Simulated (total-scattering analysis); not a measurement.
# Which pairs make the peaks of G(r)? The case of amorphous ZnSe

Amorphous ZnSe at 300 K, in a periodic box of 300 atoms; classical molecular dynamics, Stillinger-Weber II-VI potential (Zhou et al., Phys. Rev. B 88, 085309 (2013)). The density is 4.87 g/cm³. All curves are averages over 8.0 ps. How it was made: 300 atoms placed at random at 5.1 g/cm³, melted at 2600 K for 8 ps, cooled at 200 K/ps. So fast a quench leaves no time for crystals.

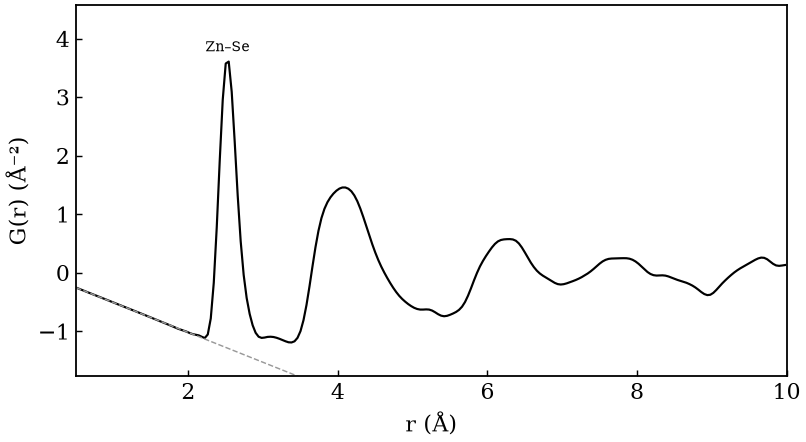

Here the peak at 2.52 Å comes mainly from Zn–Se pairs. Each Zn has 3.8 Se neighbours up to 3.18 Å, the first minimum of that pair's own function. The dashed line is −4πρ₀r, with 0.0406 atoms per Å³; G(r) runs along it at small r, where there are no pairs. The curve includes the broadening of a measurement up to Q = 30 Å⁻¹ with a Lorch window. It is the one for X-rays.

Unless a measurement is named, the values are calculated.

The run (LAMMPS, dynamics of 33691 steps in all, ZnSe, 300 atoms) took 21 s on 1 thread of Arm Neoverse V2, shared host.
